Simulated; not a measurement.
**WS2: levels of theory**

The task, for WS2: compare levels of theory; the runs are relaxing cell and atoms, single point and dielectric response.

The COD entry's cell or inner coordinates are ideal or old and differ from later refinements, so a difference from it is no clean test against experiment.

Program: an electronic-structure code. Level of theory: DFT PBE+D3(BJ), scalar-relativistic, plane waves, PAW, and further levels as typed in the inputs. These are calculated values, not measurements.

**Measured values to compare with.**

“Random anion distribution in MSxSe2−x (M = Mo, W) crystals and nanosheets”, 2018, pmc:9078701 quotes, for a bulk crystal of WS2: lattice constant a 3.1532 ± 0.0004 Å; lattice constant c 12.323 ± 0.005 Å.

The runs below are set against these values where they give the same quantity.

## 1. Starting point

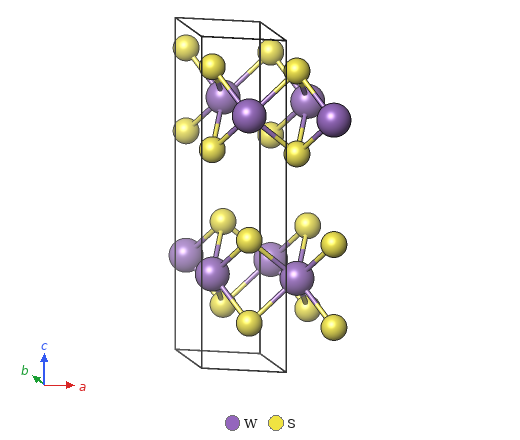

Start, viewed slightly off an axis; tungsten purple, sulfur yellow. 2×2×1 cells are drawn.

Structure file:

```
W S
1.0
     3.18000    0.00000    0.00000
    -1.59000    2.75396    0.00000
     0.00000    0.00000   12.50000
W S
2 4
Cartesian
  0.0000 1.8360 3.1250
  1.5900 0.9180 9.3750
  0.0000 1.8360 7.8125
  1.5900 0.9180 1.5625
  0.0000 1.8360 10.9375
  1.5900 0.9180 4.6875
```

The structure rests on an entry of the Crystallography Open Database; cell or positions may have been set otherwise for this series.

## 2. Relaxing cell and atoms: WS2, no spin

Contents of input.yaml:

```yaml
crystal:
  lattice:
    - [3.18, 0.0, 0.0]
    - [-1.59, 2.753960784, 0.0]
    - [0.0, 0.0, 12.5]
  atoms:
    - { symbol: W, position: [0.3333333333, 0.6666666667, 0.25] }
    - { symbol: W, position: [0.6666666667, 0.3333333333, 0.75] }
    - { symbol: S, position: [0.3333333333, 0.6666666667, 0.625] }
    - { symbol: S, position: [0.6666666667, 0.3333333333, 0.125] }
    - { symbol: S, position: [0.3333333333, 0.6666666667, 0.875] }
    - { symbol: S, position: [0.6666666667, 0.3333333333, 0.375] }
scf:
  occupations: { method: fixed }
output:
  forces: true
  stress: true
  eigenvalues: true
  write_density: true
  write_potential: true
  elf: true
  volumetric_format: npy
kpoints:
  mp_grid: { grid: [12, 12, 3] }
relax:
  f_tol: 0.003
  max_steps: 80
  cell: { stress_tol: 0.03 }
hamiltonian:
  dispersion: d3bj
```

Started as:

```
$ dft run input.yaml --threads 16 --pin off --max-ram 30720MiB --backend cpu --events-out ev --progress --plain --runs-dir out
```

Output:

```text
Warning: RAYON_NUM_THREADS=16 ignored (pool sized by the plan → 16); use --threads N
Engine: dft, x86_64-unknown-linux-gnu
Pseudopotentials: kind: paw
Pseudopotential: W, paw, valence charge 14, recommended cutoff 420 eV (normal), W.paw
Pseudopotential: S, paw, valence charge 6, recommended cutoff 420 eV (normal), S.paw
Functional definition: PBE
  parameter kappa = 0.804
  parameter beta = 0.06672455060314922
  exchange = pbe_x(kappa = kappa, mu = beta*pi^2/3)
  correlation = pbe_c(beta = beta)
Crystal: 6 atoms, lattice volume = 109.470 Å³
Basis set: ecut = 420 eV, 2129 PW (Γ), exchange–correlation on 48×48×180 points (8 copies of the dense FFT grid, shifted against one another)
Bands: 32, of which v1, the nominal top of the filled ones, is band 26 counted from 1 (25 counted from 0)
Symmetry: 24 space group operations
Space group: P63/mmc (ITA 194), of the structure as read, at distance tolerance 4.8e-5 Å
k-points: 38 of 432
Non-local potential: W, projectors of the file, l = 0: 3, l = 1: 2, l = 2: 2, l = 3: 1
Non-local potential: S, projectors of the file, l = 0: 2, l = 1: 2, l = 2: 2
PAW form: soft (Blöchl's): semilocal exchange-correlation on the pseudo side does not see the compensation charge
PAW one-centre angular grid: W, 590 points (default); XC on 64 Gauss nodes
PAW one-centre angular grid: S, 110 points (default); XC on 64 Gauss nodes
Initial density: superposition of atomic densities (neutral atoms: chi_scale 0, normalization atom), corrected by the library's trained network
Initial wavefunctions: pseudopotential atomic-orbital guess
Functional: x = pbe(κ = 0.804, μ = 0.2195149727645171), c = pbe(β = 0.06672455060314922)
SCF iter   1: F=—  HF=-24385.278038 eV  |F-HF|=—  |Δ(HF+E_count)|=         —  Δρ=5.08e-3  dr2=1.61e-2  ethr=1.77e-3  ⟨swp⟩=5.0  Hψ=4875  notcnv=0  defer=116
preconditioner: auto → Resta (q_TF=auto, 2.410 Å⁻¹)  ε∞=7.5  [insulator: Δε(μ)=1.041 eV  Ē_g=8.379 eV  n_scr=26 (ndim 8)  ℏωp=21.3 eV  f_vac=0.025  ε∞_Penn≈7.5]
SCF iter   2: F=—  HF=-24385.282528 eV  |F-HF|=—  |Δ(HF+E_count)|=   4.49e-3  Δρ=2.71e-3  dr2=2.09e-3  ethr=3.10e-5  ⟨swp⟩=2.1  Hψ=1986  notcnv=0  defer=148
SCF iter   3: F=—  HF=-24385.286186 eV  |F-HF|=—  |Δ(HF+E_count)|=   3.66e-3  Δρ=1.23e-3  dr2=4.66e-4  ethr=4.02e-6  ⟨swp⟩=2.1  Hψ=1767  notcnv=0  defer=152
SCF iter   4: F=—  HF=-24385.287196 eV  |F-HF|=—  |Δ(HF+E_count)|=   1.01e-3  Δρ=6.22e-5  dr2=4.73e-6  ethr=8.95e-7  ⟨swp⟩=2.0  Hψ=1886  notcnv=0  defer=152
SCF iter   5: F=—  HF=-24385.287211 eV  |F-HF|=—  |Δ(HF+E_count)|=   1.54e-5  Δρ=1.24e-5  dr2=1.83e-7  ethr=9.10e-9  ⟨swp⟩=2.0  Hψ=1997  notcnv=0  defer=60
SCF iter   6: F=-24385.287211 eV  HF=-24385.287211 eV  |F-HF|=1.05e-8  |Δ(HF+E_count)|=   5.42e-8  Δρ=3.95e-6  dr2=2.46e-8  ethr=1.92e-10  ⟨swp⟩=15.4  Hψ=9764  notcnv=0
SCF 1 converged in 6 iterations: F = -24385.287211 eV  dr2 = 2.46e-8
relax step   1: F+E_penalty+E_count = -24385.28721134 eV  Δ(F+E_penalty+E_count) = +0.000e0 eV  max|allowed force component| = 1.359e-1 eV/Å  Δτ_max = 0.0000 Å  P = -1.529 GPa  Ω = 109.470 Å³  (6 SCF iters, dr2 threshold 1.00e-7 eV, accepted)
Crystal: 6 atoms, lattice volume = 99.156 Å³
Basis set: ecut = 420 eV, 1911 PW (Γ), exchange–correlation on 48×48×180 points (8 copies of the dense FFT grid, shifted against one another)
Initial density: handed on by an earlier stage of this run
Initial wavefunctions: those handed on with the density
iter 1 solved again at ethr=2.88e-4 eV; its pass at ethr=3.10e-3 eV (dr2=1.50e-1 eV) is discarded
SCF iter   1: F=—  HF=-24385.253093 eV  |F-HF|=—  |Δ(HF+E_count)|=         —  Δρ=9.06e-3  dr2=1.44e-1  ethr=2.88e-4  ⟨swp⟩=1.2  Hψ=5348  notcnv=0  defer=99
preconditioner: auto → Resta (q_TF=auto, 2.450 Å⁻¹)  ε∞=7.8  [insulator: Δε(μ)=0.719 eV  Ē_g=8.569 eV  n_scr=26 (ndim 8)  ℏωp=22.4 eV  f_vac=0.000  ε∞_Penn≈7.8]
SCF iter   2: F=—  HF=-24385.229789 eV  |F-HF|=—  |Δ(HF+E_count)|=   2.33e-2  Δρ=5.29e-3  dr2=3.04e-2  ethr=2.77e-4  ⟨swp⟩=2.2  Hψ=1604  notcnv=0  defer=139
SCF iter   3: F=—  HF=-24385.224069 eV  |F-HF|=—  |Δ(HF+E_count)|=   5.72e-3  Δρ=1.63e-3  dr2=8.29e-3  ethr=5.84e-5  ⟨swp⟩=2.1  Hψ=1775  notcnv=0  defer=151
SCF iter   4: F=—  HF=-24385.223207 eV  |F-HF|=—  |Δ(HF+E_count)|=   8.61e-4  Δρ=5.97e-4  dr2=4.70e-4  ethr=1.59e-5  ⟨swp⟩=2.3  Hψ=1666  notcnv=0  defer=151
SCF iter   5: F=—  HF=-24385.223381 eV  |F-HF|=—  |Δ(HF+E_count)|=   1.74e-4  Δρ=1.41e-4  dr2=2.08e-5  ethr=9.04e-7  ⟨swp⟩=2.0  Hψ=1928  notcnv=0  defer=145
SCF iter   6: F=—  HF=-24385.223407 eV  |F-HF|=—  |Δ(HF+E_count)|=   2.51e-5  Δρ=2.32e-5  dr2=6.10e-7  ethr=1.15e-9  ⟨swp⟩=16.4  Hψ=12184  notcnv=0
SCF iter   7: F=-24385.223408 eV  HF=-24385.223408 eV  |F-HF|=6.66e-8  |Δ(HF+E_count)|=   1.28e-6  Δρ=5.22e-6  dr2=3.06e-8  ethr=1.15e-9  ⟨swp⟩=10.9  Hψ=9230  notcnv=0
the search or the solves at the SCF's close seem to have found levels that the self-consistency loop had missed (the run counts 2). By its estimate they hold under 1e-12 electrons; where the run keeps them, the occupations were computed again with them
SCF 2 converged in 7 iterations: F = -24385.223408 eV  dr2 = 3.06e-8
relax step   2: F+E_penalty+E_count = -24385.22340790 eV  Δ(F+E_penalty+E_count) = +6.380e-2 eV  max|allowed force component| = 4.057e-1 eV/Å  Δτ_max = 0.1232 Å  P = +2.780 GPa  Ω = 99.156 Å³  energy of the carried Pulay correction = +1.863e-3 eV  (7 SCF iters, dr2 threshold 6.00e-7 eV, rejected (line search))
Crystal: 6 atoms, lattice volume = 105.523 Å³
Basis set: ecut = 420 eV, 2033 PW (Γ), exchange–correlation on 48×48×180 points (8 copies of the dense FFT grid, shifted against one another)
iter 1 solved again at ethr=1.24e-4 eV; its pass at ethr=3.10e-3 eV (dr2=6.44e-2 eV) is discarded
SCF iter   1: F=—  HF=-24385.332010 eV  |F-HF|=—  |Δ(HF+E_count)|=         —  Δρ=5.65e-3  dr2=6.40e-2  ethr=1.24e-4  ⟨swp⟩=1.2  Hψ=6219  notcnv=0  defer=113
preconditioner: auto → Resta (q_TF=auto, 2.425 Å⁻¹)  ε∞=7.6  [insulator: Δε(μ)=0.959 eV  Ē_g=8.463 eV  n_scr=26 (ndim 8)  ℏωp=21.7 eV  f_vac=0.015  ε∞_Penn≈7.6]
SCF iter   2: F=—  HF=-24385.321818 eV  |F-HF|=—  |Δ(HF+E_count)|=   1.02e-2  Δρ=3.26e-3  dr2=1.42e-2  ethr=1.23e-4  ⟨swp⟩=2.4  Hψ=1567  notcnv=0  defer=146
SCF iter   3: F=—  HF=-24385.319507 eV  |F-HF|=—  |Δ(HF+E_count)|=   2.31e-3  Δρ=1.03e-3  dr2=3.84e-3  ethr=2.72e-5  ⟨swp⟩=2.0  Hψ=1774  notcnv=0  defer=152
SCF iter   4: F=—  HF=-24385.319197 eV  |F-HF|=—  |Δ(HF+E_count)|=   3.10e-4  Δρ=4.08e-4  dr2=2.67e-4  ethr=7.39e-6  ⟨swp⟩=2.0  Hψ=1645  notcnv=0  defer=152
SCF iter   5: F=—  HF=-24385.319351 eV  |F-HF|=—  |Δ(HF+E_count)|=   1.54e-4  Δρ=1.01e-4  dr2=1.16e-5  ethr=5.14e-7  ⟨swp⟩=2.0  Hψ=1871  notcnv=0  defer=120
SCF iter   6: F=—  HF=-24385.319471 eV  |F-HF|=—  |Δ(HF+E_count)|=   1.20e-4  Δρ=1.66e-5  dr2=3.69e-7  ethr=2.22e-8  ⟨swp⟩=2.0  Hψ=1802  notcnv=0  defer=77
SCF iter   7: F=—  HF=-24385.319472 eV  |F-HF|=—  |Δ(HF+E_count)|=   1.07e-6  Δρ=3.05e-6  dr2=1.62e-8  ethr=7.10e-10  ⟨swp⟩=2.1  Hψ=1907  notcnv=0  defer=66
SCF iter   8: F=—  HF=-24385.319472 eV  |F-HF|=—  |Δ(HF+E_count)|=   2.87e-8  Δρ=8.25e-7  dr2=1.10e-9  ethr=3.11e-11  ⟨swp⟩=2.0  Hψ=1791  notcnv=0  defer=66
SCF iter   9: F=—  HF=-24385.319472 eV  |F-HF|=—  |Δ(HF+E_count)|=   1.66e-9  Δρ=1.80e-7  dr2=5.61e-11  ethr=2.11e-12  ⟨swp⟩=2.0  Hψ=1834  notcnv=0  defer=66
SCF iter  10: F=-24385.319472 eV  HF=-24385.319472 eV  |F-HF|=1.09e-11  |Δ(HF+E_count)|=  2.91e-11  Δρ=3.06e-8  dr2=1.29e-12  ethr=1.00e-12  ⟨swp⟩=13.3  Hψ=7763  notcnv=0
SCF 3 converged in 10 iterations: F = -24385.319472 eV  dr2 = 1.29e-12
relax step   3: F+E_penalty+E_count = -24385.31947196 eV  Δ(F+E_penalty+E_count) = -3.226e-2 eV  max|allowed force component| = 2.414e-2 eV/Å  Δτ_max = 0.0483 Å  P = -0.461 GPa  Ω = 105.523 Å³  energy of the carried Pulay correction = +6.916e-4 eV  (10 SCF iters, accepted)
[... 10 lines left out ...]
relax step   4: F+E_penalty+E_count = -24385.32092676 eV  Δ(F+E_penalty+E_count) = -1.455e-3 eV  max|allowed force component| = 2.318e-2 eV/Å  Δτ_max = 0.0139 Å  P = -0.057 GPa  Ω = 104.426 Å³  energy of the carried Pulay correction = +8.884e-4 eV  (6 SCF iters, dr2 threshold 6.00e-7 eV, accepted)
[... 9 lines left out ...]
relax step   5: F+E_penalty+E_count = -24385.32099285 eV  Δ(F+E_penalty+E_count) = -6.609e-5 eV  max|allowed force component| = 1.618e-3 eV/Å  Δτ_max = 0.0035 Å  P = +0.005 GPa  Ω = 104.601 Å³  energy of the carried Pulay correction = +8.570e-4 eV  (5 SCF iters, dr2 threshold 3.36e-8 eV, accepted)
[... 11 lines left out ...]
relax step   6: F+E_penalty+E_count = -24385.32018751 eV  Δ(F+E_penalty+E_count) = +8.053e-4 eV  max|allowed force component| = 1.505e-3 eV/Å  Δτ_max = 0.0000 Å  P = +0.003 GPa  Ω = 104.601 Å³  stress off target by 3.01e-2 GPa  SCF on the basis re-selected at this cell (its energy is not comparable with the rows above)  (7 SCF iters)
[... 9 lines left out ...]
relax step   7: F+E_penalty+E_count = -24385.32019215 eV  Δ(F+E_penalty+E_count) = -4.643e-6 eV  max|allowed force component| = 5.862e-4 eV/Å  Δτ_max = 0.0002 Å  P = -0.004 GPa  Ω = 104.593 Å³  energy of the carried Pulay correction = +1.443e-6 eV  (4 SCF iters, dr2 threshold 2.26e-9 eV, accepted)
iter 1 solved again at ethr=1.31e-7 eV; its pass at ethr=3.10e-3 eV (dr2=6.83e-5 eV) is discarded
SCF iter   1: F=—  HF=-24385.320142 eV  |F-HF|=—  |Δ(HF+E_count)|=         —  Δρ=1.46e-6  dr2=1.51e-9  ethr=1.31e-7  ⟨swp⟩=3.2  Hψ=8010  notcnv=0  defer=149
eigensolver tolerance schedule: the retry pair's looser diagonalisation over-reported the residual by 45215.31 of it (diagonalisation noise at an unbounded share of the residual, at the tolerance the schedule requests for it); recorded, not acted on — ethr = c·dr2/N_el stays at c = 1.0e-1
preconditioner: auto → Resta (q_TF=auto, 2.428 Å⁻¹)  ε∞=7.6  [insulator: Δε(μ)=0.889 eV  Ē_g=8.474 eV  n_scr=26 (ndim 8)  ℏωp=21.8 eV  f_vac=0.009  ε∞_Penn≈7.6]
SCF iter   2: F=—  HF=-24385.320195 eV  |F-HF|=—  |Δ(HF+E_count)|=   5.27e-5  Δρ=8.33e-7  dr2=9.39e-10  ethr=2.91e-12  ⟨swp⟩=4.0  Hψ=3488  notcnv=0  defer=112
SCF iter   3: F=—  HF=-24385.320195 eV  |F-HF|=—  |Δ(HF+E_count)|=  2.00e-10  Δρ=5.18e-7  dr2=3.29e-10  ethr=1.81e-12  ⟨swp⟩=2.0  Hψ=1447  notcnv=0  defer=112
SCF iter   4: F=—  HF=-24385.320195 eV  |F-HF|=—  |Δ(HF+E_count)|=  3.60e-10  Δρ=1.94e-7  dr2=6.51e-11  ethr=1.00e-12  ⟨swp⟩=2.0  Hψ=1678  notcnv=0  defer=112
SCF iter   5: F=-24385.320195 eV  HF=-24385.320195 eV  |F-HF|=1.82e-11  |Δ(HF+E_count)|=  4.00e-11  Δρ=1.52e-7  dr2=1.35e-11  ethr=1.00e-12  ⟨swp⟩=11.6  Hψ=7830  notcnv=0
SCF 8 converged in 5 iterations: F = -24385.320195 eV  dr2 = 1.35e-11
relax step   8: F+E_penalty+E_count = -24385.32019478 eV  Δ(F+E_penalty+E_count) = -2.632e-6 eV  max|allowed force component| = 5.816e-4 eV/Å  Δτ_max = 0.0000 Å  P = -0.004 GPa  Ω = 104.593 Å³  stress off target by 7.62e-3 GPa  SCF on the basis re-selected at this cell (its energy is not comparable with the rows above)  (5 SCF iters)
basis re-selected at this cell: Δ(F+E_penalty+E_count) = -2.632e-6 eV, ΔP = -0.000 GPa vs the last step (what re-selecting the basis moved, of the pressure what is left beyond the Pulay correction that the steps carried, after the strain that the cell walked since its last selection, with what the two solves' SCF thresholds leave and, on support functions, any second-order correction that the steps lacked; it is no measure of the basis error at this ecutwfc). This SCF's stress stands 7.62e-3 GPa from its target on what of the cell is left free (relax.cell.stress_tol is 3.00e-2 GPa) and its largest allowed force component is 5.82e-4 eV/Å (relax.f_tol is 3.00e-3 eV/Å): within both
SCF converged after 5 iterations
Free energy (F): -24385.320195 eV
Harris-Foulkes:  -24385.320195 eV  (|F-HF|=1.82e-11)
Internal energy: -24385.320195 eV  (E = F + TS)
E sigma→0 (E₀):  -24385.320195 eV
Fermi energy:    12.072297 eV
--- Per-component energies (eV) ---
  E_band       = -357.254603
  E_kinetic    = 1334.637674
  E_local      = -3359.515389  (includes V_loc(G=0)·N_el)
  E_nonlocal   = 114.824695
  E_hartree    = 1327.212490
  E_xc         = -925.245438
  E_vxc        = -831.360589  (∫ρ·V_xc dr)
  E_paw        = -19526.335511  (= ΣΔE_a)
  E_vpaw       = -270.265849  (= ΣTr[D̂ρ^β])
  E_aug_tail   = -0.000123  (compensation charges beyond the density's cutoff)
  E_ewald      = -3348.287008
  E_disp       = -2.611586  (pairwise vdW)
  E_smearing   = -0.000000  (= −TS)
  E_closure    = 0.000000  (closes the sum)
  Σ components = -24385.320195   (vs F -24385.320195, Δ=0.00e0)
--- Forces (eV/Å), atoms counted from 1 ---
  atom   1  W      0.00000000     0.00000000    -0.00000000
  atom   2  W     -0.00000000    -0.00000000     0.00000000
  atom   3  S     -0.00000000     0.00000000     0.00058162
  atom   4  S      0.00000000    -0.00000000     0.00058162
  atom   5  S      0.00000000     0.00000000    -0.00058162
  atom   6  S      0.00000000    -0.00000000    -0.00058162
  max |Σ_I F_I| component: 4.63e-18 eV/Å
--- Stress (GPa, compression-positive) ---
       -0.001666       0.000000       0.000000
       -0.000000      -0.001666       0.000000
        0.000000       0.000000      -0.007617
  P = ⅓ Tr σ = -0.0036 GPa (-0.036 kbar)
--- Band table (eV; the first three rows and the last of 38) ---
  k-point 0: bands = ["-62.5180", "-62.5180", "-26.8188", "-26.8188", "-26.6367", "-26.6367", "-26.6366", "-26.6366", "-3.6376", "-3.3538", "-2.1297", "-1.6009", "4.3058", "5.5101", "8.0793", "8.5559", "8.5559", "8.5741", "8.5741", "9.7819", "9.7819", "9.8503", "9.8503", "10.6526", "10.7741", "12.0723", "14.3207", "14.3207", "14.3337", "14.3337", "14.3397", "14.3397"]
  k-point 1: bands = ["-62.5180", "-62.5180", "-26.8188", "-26.8188", "-26.6366", "-26.6366", "-26.6366", "-26.6366", "-3.5797", "-3.4412", "-1.9850", "-1.7243", "4.5493", "5.1266", "8.5603", "8.5603", "8.5694", "8.5694", "8.6174", "9.6685", "9.7990", "9.7990", "9.8331", "9.8331", "11.5018", "11.9398", "14.3063", "14.3063", "14.3128", "14.3128", "14.4209", "14.4209"]
  k-point 2: bands = ["-62.5167", "-62.5167", "-26.8143", "-26.8142", "-26.6618", "-26.6618", "-26.6425", "-26.6425", "-3.5193", "-3.2355", "-2.0773", "-1.5639", "4.4482", "5.6516", "7.9102", "8.2432", "8.2736", "8.6678", "8.6938", "9.3480", "9.5923", "9.6668", "9.8458", "10.7775", "10.7916", "11.8242", "14.2014", "14.2218", "14.2240", "14.2886", "14.3150", "14.4794"]
  k-point 37: bands = ["-62.4965", "-62.4965", "-26.9097", "-26.9097", "-26.8740", "-26.8740", "-26.7418", "-26.7418", "-0.9509", "-0.9509", "-0.8876", "-0.8876", "5.4624", "5.5606", "5.9020", "5.9020", "6.7501", "6.8997", "7.2514", "7.2514", "8.1737", "8.1737", "8.9724", "8.9724", "11.3071", "11.4259", "13.3302", "13.3302", "14.2650", "14.9187", "15.4038", "15.4038"]
--- Relaxed structure (6 steps of the walk, 5 accepted, 2 SCFs on fresh bases) ---
  F+E_penalty+E_count = -24385.32019478 eV   max|allowed force component| = 5.816e-4 eV/Å   (the final SCF, on the basis selected at the relaxed cell)
  cell:  # Å, volume = 104.5928 Å³
    - [3.1540839480587626, -8.801878038706633e-34, 1.8350582092818675e-33]
    - [-1.5770419740293813, 2.7315168246876063, -8.436124987497116e-34]
    - [7.381029801896677e-33, -3.355013546316671e-34, 12.140168816948023]
  atoms:
    - { symbol: W, position: [0.3333333333333333, 0.6666666666666666, 0.24999999999999997] }
    - { symbol: W, position: [0.6666666666666666, 0.3333333333333333, 0.7499999999999999] }
    - { symbol: S, position: [0.3333333333333333, 0.6666666666666666, 0.6202872808093423] }
    - { symbol: S, position: [0.6666666666666666, 0.3333333333333333, 0.12028728080934235] }
    - { symbol: S, position: [0.3333333333333333, 0.6666666666666666, 0.8797127191906575] }
    - { symbol: S, position: [0.6666666666666666, 0.3333333333333333, 0.3797127191906577] }
```

Run time: 5.3 s. Hardware: 16 threads of Intel Xeon 6975P-C (Granite Rapids), shared host; peak memory 0.79 GiB.

Step by step:

```
step  energy from step 1 (eV/cell)  largest force component (eV/Å)  pressure (GPa)  volume (Å³)
   1                        0.0000                          0.1359           -1.53       109.47
   2                        0.0638                          0.4057            2.78        99.16
   3                       -0.0323                          0.0241           -0.46       105.52
   4                       -0.0337                          0.0232           -0.06       104.43
   5                       -0.0338                          0.0016            0.00       104.60
   6                       -0.0330                          0.0015            0.00       104.60
   7                       -0.0330                          0.0006            0.00       104.59
   8                       -0.0330                          0.0006            0.00       104.59
```

Step 1 is the start. Steps 6, 8 each repeat the geometry before them on a plane-wave basis chosen anew, so the energy can jump there without any move. Step 2 was tried and not accepted.

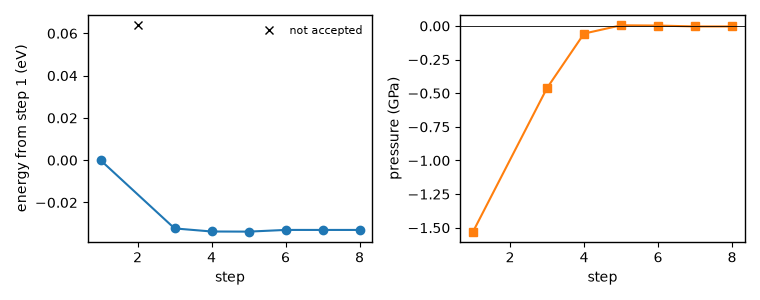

Energy and pressure along the relaxation.

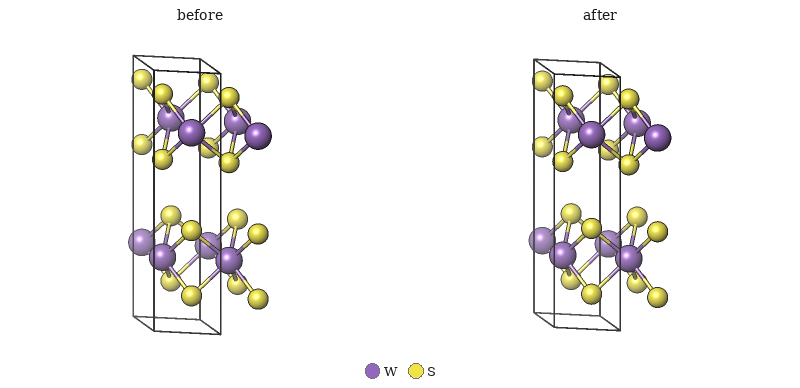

Before and after, at one scale.

|  | before | after | change |
| --- | --- | --- | --- |
| a (Å) | 3.180 | 3.154 | -0.8 % |
| b (Å) | 3.180 | 3.154 | -0.8 % |
| c (Å) | 12.500 | 12.140 | -2.9 % |
| volume (Å³/atom) | 18.24 | 17.43 | -4.5 % |
| shortest distance (Å) | 2.411 | 2.407 | -0.1 % |
| space group (0.01 Å) | P6_3/mmc | P6_3/mmc | same |

The run keeps the 24 symmetry operations of the start, so it could not have lowered the symmetry.

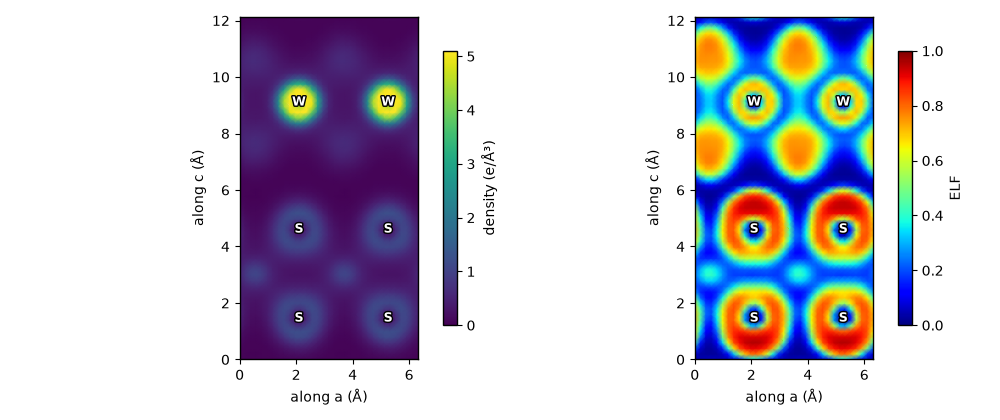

Density (left) and ELF (right) in a lattice plane of the grid's cell (edges 3.15 and 12.14 Å, at 0.333 of the third edge), which holds W and S. Only atoms in the plane are labelled. Both are smooth fields of the valence electrons: close to the nuclei they are not physical.

The highest ELF values outside the cores: 0.96 beside S, off the lines to its neighbours, 0.9 Å from S; 0.87 on the S–W line, 0.8 Å from S; 0.54 between the atoms, 1.8 Å from W.

(Part 1 of 4 ends here.)
